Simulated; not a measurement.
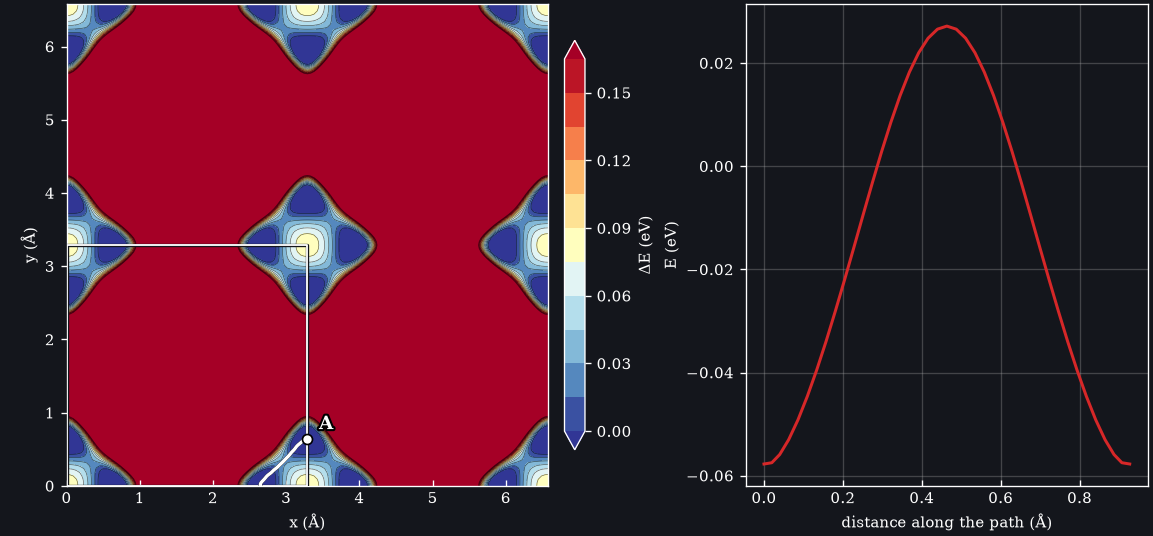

N on a HfC(100) slab cut from the Fm-3m phase, its upper half relaxed before the scan (24 atoms of substrate and one adsorbate in a 2 × 2 cell). 
- N is moved over the surface cell; relaxed at each place: the height of the adsorbate's atoms; substrate rigid; the origin of the map has the adsorbate above C21.
- Places are given modulo a cell vector. The map is drawn in real space over the plane of the surface.
- The grid has 8 × 8 points; 15 points were computed and 49 follow by symmetry.
- Places are given in fractions of the 1 × 1 surface cell.
- Energies: eV, counted from the lowest grid point.
- The calculation used DFT PBE, scalar-relativistic, plane waves, PAW. Settings: cutoff 420 eV, k-mesh 4×4×1, gaussian smearing 0.1 eV, no spin polarisation.

In the figure: filled contours, a line along the lowest path, the outline of one cell of the 2 × 2 shown, one colour for all values above the top of the scale, the energy along the path at the right, the start A. Between grid points the surface is interpolated.

Question: Describe the path and its barrier.

Answer: The easiest path leads from the well at about (0.00, 0.19) of the cell vectors to a well of about the same depth at about (0.81, 0.00) of the cell vectors. Its highest point lies about 0.085 eV above the bottom of the first well on the interpolated surface, at about (0.90, 0.10) of the cell vectors. This is the barrier on the constrained surface; relaxing the other coordinates would change it.

The run behind this (25 atoms in its input) needed 51 min on 4 threads of Intel Xeon at 2.7 GHz. Command: `dft run input.yaml --threads 4 --pin off --max-ram 12288MiB --backend cpu --events-out ev --progress --plain --runs-dir out`. The host was shared, so the time is rough. The program was a development build.
